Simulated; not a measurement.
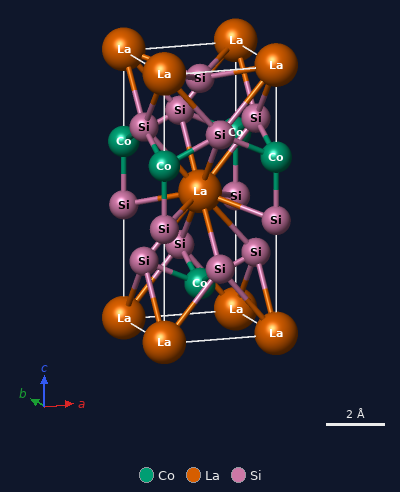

*The structure (ball-and-stick view of the cell 2 times as large as that of the calculation, set on its symmetry axes, seen slightly off an axis). An atom can appear more than once, as a periodic image.*

## LaCoSi3: single-point calculation

The run: single-point calculation of LaCoSi3 (5 atoms in the cell). Method and program: DFT, PBEsol, plane waves, PAW, no spin polarisation.

The structure derives from a Materials Project entry.

The input:
```yaml
crystal:
  lattice:
    - [-2.0683767933, 2.0683767933, 4.7835540386]
    - [2.0683767933, -2.0683767933, 4.7835540386]
    - [2.0683767933, 2.0683767933, -4.7835540386]
  atoms:
    - { symbol: Co, position: [0.6618122082, 0.6618122082, 0.0] }
    - { symbol: La, position: [0.0051462644, 0.0051462644, 0.0] }
    - { symbol: Si, position: [0.4259087064, 0.4259087064, 0.0] }
    - { symbol: Si, position: [0.2610659055, 0.7610659055, 0.5] }
    - { symbol: Si, position: [0.7610659055, 0.2610659055, 0.5] }
basis:
  ecutwfc: "350 eV"
kpoints:
  mp_grid: { grid: [10, 10, 10] }
hamiltonian:
  xc: pbesol
  pseudopotentials: { kind: paw, source: dft }
scf:
  occupations: { method: gaussian, width: 0.05 }
  algorithm: direct_min
output:
  forces: true
  eigenvalues: true
  stress: true
```

Command:
```bash
dft run input.yaml --threads 8 --pin off --max-ram 14336MiB --backend cpu --events-out ev --progress --plain --runs-dir out
```

Log:
```
Warning: basis.ecutwfc = 350 eV is below the records' recommended 900 eV, and the density's cutoff is lower with it unless basis.ecutrho_ratio is high enough to keep the records' density cutoff: compare with a run at a higher cutoff
Engine: dft, aarch64-unknown-linux-gnu
Pseudopotentials: kind: paw
Pseudopotential: Co, paw, valence charge 17, recommended cutoff 900 eV (normal), Co.paw
Pseudopotential: La, paw, valence charge 11, recommended cutoff 600 eV (normal), La.paw
Pseudopotential: Si, paw, valence charge 4, recommended cutoff 460 eV (normal), Si.paw
Functional definition: PBEsol
  exchange = pbesol_x
  correlation = pbesol_c
Crystal: 5 atoms, lattice volume = 81.860 Å³
Basis set: ecut = 350 eV, 1219 PW (Γ), exchange–correlation on 72×72×72 points (8 copies of the dense FFT grid, shifted against one another)
Bands: 25, of which v1, the nominal top of the filled ones, is band 20 counted from 1 (19 counted from 0)
Symmetry: 8 space group operations
Space group: I4mm (ITA 107), of the structure as read, at distance tolerance 4.3e-5 Å
k-points: 102 of 1000 (time reversal used)
Non-local potential: Co, projectors of the file, l = 0: 3, l = 1: 3, l = 2: 3, l = 3: 2, l = 4: 1
Non-local potential: La, projectors of the file, l = 0: 3, l = 1: 3, l = 2: 2, l = 3: 3
Non-local potential: Si, projectors of the file, l = 0: 2, l = 1: 3, l = 2: 1
PAW form: soft (Blöchl's): semilocal exchange-correlation on the pseudo side does not see the compensation charge
PAW frozen core: Co, regenerated for the run's functional, and the local potential with it (the file was generated under x = pbe(κ = 0.804, μ = 0.2195149727645171), c = pbe(β = 0.06672455060314922))
PAW frozen core: La, regenerated for the run's functional, and the local potential with it (the file was generated under x = pbe(κ = 0.804, μ = 0.2195149727645171), c = pbe(β = 0.06672455060314922))
PAW frozen core: Si, regenerated for the run's functional, and the local potential with it (the file was generated under x = pbe(κ = 0.804, μ = 0.2195149727645171), c = pbe(β = 0.06672455060314922))
PAW one-centre angular grid: Co, 590 points (default); XC on 64 Gauss nodes
PAW one-centre angular grid: La, 590 points (default); XC on 64 Gauss nodes
PAW one-centre angular grid: Si, 110 points (default); XC on 64 Gauss nodes
Initial density: superposition of atomic densities (chi_scale 0.1, normalization cell, long waves kept (reshape's long-wave potential 0.00 eV rms))
Initial wavefunctions: pseudopotential atomic-orbital guess
Functional: x = pbesol(κ = 0.804, μ = 0.12345679012345678), c = pbesol(β = 0.046)
SCF iter   1: F=—  HF=-13133.889912 eV  |F-HF|=—  |Δ(HF+E_count)|=         —  Δρ=2.90e-1  dr2=6.13e1  ethr=1.00e-1  ⟨swp⟩=3.5  Hψ=8970  notcnv=0
preconditioner: auto → Kerker (q_TF=auto, 2.421 Å⁻¹)  [metal: Δε(μ)=0.004 eV  Ē_g=7.569 eV  σ=0.050 eV  W_gap=0.05  n_scr=14 (ndim 8)  ℏωp=22.5 eV  f_vac=0.000  D(μ)=5.48/eV (n_scr^D=68)]
SCF iter   2: F=—  HF=-13254.000142 eV  |F-HF|=—  |Δ(HF+E_count)|=    1.20e2  Δρ=6.71e-1  dr2=3.50e2  ethr=1.00e-1  ⟨swp⟩=5.1  Hψ=9286  notcnv=0  defer=3
SCF iter   3: F=—  HF=-13130.161932 eV  |F-HF|=—  |Δ(HF+E_count)|=    1.24e2  Δρ=1.48e-1  dr2=1.68e1  ethr=1.00e-1  ⟨swp⟩=5.4  Hψ=7192  notcnv=0  defer=135
iter 4 solved again at ethr=1.33e-3 eV; its pass at ethr=4.21e-2 eV (dr2=5.33e-1 eV) is discarded
SCF iter   4: F=—  HF=-13127.188351 eV  |F-HF|=—  |Δ(HF+E_count)|=    2.97e0  Δρ=2.24e-2  dr2=6.88e-1  ethr=1.33e-3  ⟨swp⟩=6.8  Hψ=14334  notcnv=0  defer=260
eigensolver tolerance schedule calibrated: the retry pair's looser diagonalisation under-reported the residual by θ = 0.23 (0.15/decade); ethr = c·dr2/N_el runs at the constant in force after the calibration composes with the one it found (an armed cap, an earlier calibration), c = 4.4e-2
SCF iter   5: F=—  HF=-13127.123408 eV  |F-HF|=—  |Δ(HF+E_count)|=   6.49e-2  Δρ=2.88e-3  dr2=1.19e-2  ethr=7.58e-4  ⟨swp⟩=4.9  Hψ=5952  notcnv=0  defer=67
SCF iter   6: F=—  HF=-13127.122348 eV  |F-HF|=—  |Δ(HF+E_count)|=   1.06e-3  Δρ=9.83e-4  dr2=8.95e-4  ethr=1.31e-5  ⟨swp⟩=5.3  Hψ=7280  notcnv=0  defer=78
SCF iter   7: F=—  HF=-13127.122333 eV  |F-HF|=—  |Δ(HF+E_count)|=   1.49e-5  Δρ=3.01e-4  dr2=9.83e-5  ethr=9.86e-7  ⟨swp⟩=4.7  Hψ=6323  notcnv=0  defer=29
SCF iter   8: F=—  HF=-13127.122307 eV  |F-HF|=—  |Δ(HF+E_count)|=   2.59e-5  Δρ=5.03e-5  dr2=2.01e-6  ethr=1.08e-7  ⟨swp⟩=4.1  Hψ=5702  notcnv=0  defer=23
SCF iter   9: F=—  HF=-13127.122308 eV  |F-HF|=—  |Δ(HF+E_count)|=   1.23e-7  Δρ=9.80e-6  dr2=7.91e-8  ethr=2.21e-9  ⟨swp⟩=5.9  Hψ=7870  notcnv=0  defer=15
SCF iter  10: F=-13127.122308 eV  HF=-13127.122308 eV  |F-HF|=9.90e-9  |Δ(HF+E_count)|=   2.67e-8  Δρ=4.02e-6  dr2=1.00e-8  ethr=8.72e-11  ⟨swp⟩=4.7  Hψ=7346  notcnv=0  defer=11
the search or the solves at the SCF's close seem to have found levels that the self-consistency loop had missed (the run counts 1). By its estimate they hold under 1e-12 electrons; where the run keeps them, the occupations were computed again with them
SCF 1 converged in 10 iterations: F = -13127.122308 eV  dr2 = 1.00e-8
  Residual-converged pass: ⟨swp⟩=3.5  Hψ=5602  notcnv=0  max |occ|·‖R‖ = 6.6e-6 eV (tolerance 6.7e-6 eV)  dr2=1.03e-8  dr2_onsite=1.88e-9  max |Δocc| = 3.0e-9
  greatest PAW one-centre occupation: 0.987 electrons in one spin orbital (limit 2), on the Co atom at site 0 (counted from 0), in its partial waves of l = 0
```

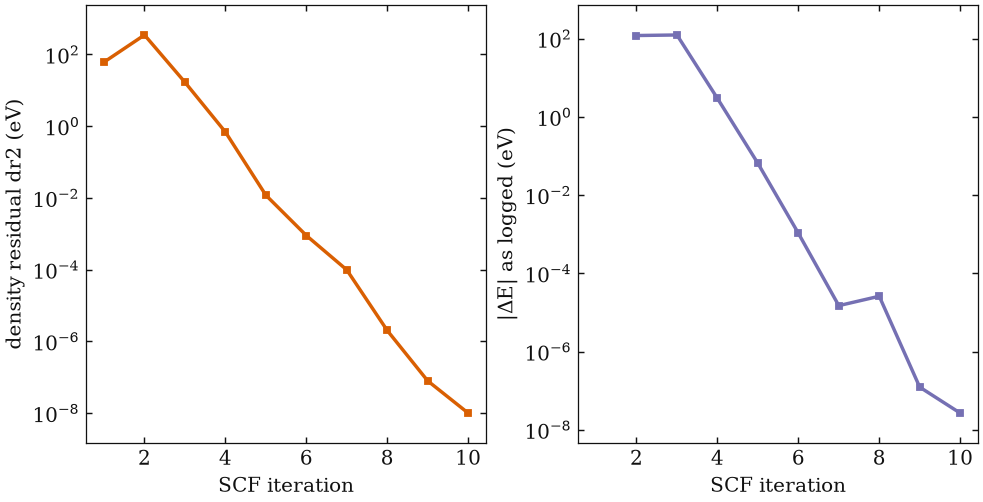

*Convergence of the self-consistent field: density residual dr2 and size of the energy change against the SCF iteration.*

The residual comes down, with one marked jump up, by a factor of about 6, at step 2.

```
SCF converged after 10 iterations
Stability not checked: this state was not tested for a lower state beside it, because a direct minimisation reached the state, and no test of it is asked (direct_minimisation; see scf.lower_state_search)
Free energy (F): -13127.122308 eV
Harris-Foulkes:  -13127.122308 eV  (|F-HF|=9.90e-9)
Internal energy: -13127.120301 eV  (E = F + TS)
E sigma→0 (E₀):  -13127.121304 eV
Entropy (-TS):   -0.002007 eV (-0.401 meV/atom)
Fermi energy:    12.954817 eV
--- Per-component energies (eV) ---
  E_band       = -289.427827
  E_kinetic    = 1142.716384
  E_local      = -5142.882790  (includes V_loc(G=0)·N_el)
  E_nonlocal   = 790.957381
  E_hartree    = 1854.916574
  E_xc         = -506.252273
  E_vxc        = -536.688010  (∫ρ·V_xc dr)
  E_paw        = -8155.378248  (= ΣΔE_a)
  E_vpaw       = -253.358888  (= ΣTr[D̂ρ^β])
  E_aug_tail   = 0.000949  (compensation charges beyond the density's cutoff)
  E_ewald      = -3111.642990
  E_core_change = 0.444714  (= ΣΔE_core)
  E_smearing   = -0.002007  (= −TS)
  E_closure    = 0.000000  (closes the sum)
  Σ components = -13127.122308   (vs F -13127.122308, Δ=0.00e0)
--- Forces (eV/Å), atoms counted from 1 ---
  atom   1  Co    -0.00000000     0.00000000    -0.13402061
  atom   2  La    -0.00000000     0.00000000     0.07993275
  atom   3  Si     0.00000000    -0.00000000    -0.13563676
  atom   4  Si    -0.00000000     0.00000000     0.09485017
  atom   5  Si     0.00000000     0.00000000     0.09485017
  max |Σ_I F_I| component: 2.43e-5 eV/Å
--- Stress (GPa, compression-positive) ---
       -1.825450       0.000000      -0.000000
        0.000000      -1.825450       0.000000
       -0.000000       0.000000      -0.059975
  P = ⅓ Tr σ = -1.2370 GPa (-12.370 kbar)
--- Band table (eV; the first three rows and the last of 102) ---
  k-point 0: bands = ["-84.9550", "-47.3058", "-47.2530", "-47.2530", "-18.9972", "-3.0728", "-2.7406", "-2.7406", "1.1893", "6.6629", "7.7585", "8.5323", "8.5323", "9.0608", "10.0316", "11.2987", "11.4264", "11.7953", "11.7953", "13.1081", "13.1081", "13.8063", "14.5078", "15.4182", "15.8468"]
  k-point 1: bands = ["-84.9552", "-47.3225", "-47.2679", "-47.2468", "-18.9918", "-3.0626", "-2.8176", "-2.7821", "1.4187", "6.6585", "6.9374", "8.1540", "9.1756", "9.5805", "10.4421", "11.1053", "11.2373", "11.8648", "11.9889", "12.1190", "12.8967", "14.3381", "14.5366", "15.6578", "15.7525"]
  k-point 2: bands = ["-84.9555", "-47.2910", "-47.2841", "-47.2800", "-18.9778", "-3.0494", "-2.9642", "-2.8883", "2.0200", "5.9859", "6.4429", "8.1004", "9.6584", "9.6584", "10.6917", "10.9771", "11.2004", "11.3799", "11.7589", "12.1081", "13.2771", "14.7291", "15.1602", "15.2921", "15.6551"]
  k-point 101: bands = ["-84.9512", "-47.1256", "-47.1256", "-47.0836", "-18.9928", "-3.3777", "-2.7567", "-2.7567", "2.4343", "4.8882", "7.2875", "9.1292", "9.1292", "9.9154", "11.4700", "11.5245", "11.5245", "11.5554", "12.7843", "13.6187", "13.6187", "14.3340", "14.7625", "15.2561", "15.3180"]
```

Key numbers:

- outcome: converged
- space group (tolerance 0.01 Å): I4mm (107)
- electrons treated: 40
- free energy: −13127.1223 eV
- Fermi energy: 12.955 eV
- gap on the k-point mesh: none (metallic)
- pressure: −1.24 GPa
- largest force (length of the vector): 0.136 eV/Å
- hardware: 8 threads of Arm Neoverse V2, 24 GiB of memory available, shared host
- wall time: 12 s (CPU time 88 s)
- peak memory: 0.64 GiB

Remarks:

Settings chosen away from the usual ones: hamiltonian.pseudopotentials set to {"kind": "paw", "source": "dft"}; scf.algorithm set to direct_min; basis.ecutwfc set to 350 eV (from 420). These settings are looser than, or depart from, a standard set-up, so the numbers are not reference values for this system. Warnings of the run: the cutoff is below the recommended one. The run has no spin polarisation, so a magnetic state may lie lower.
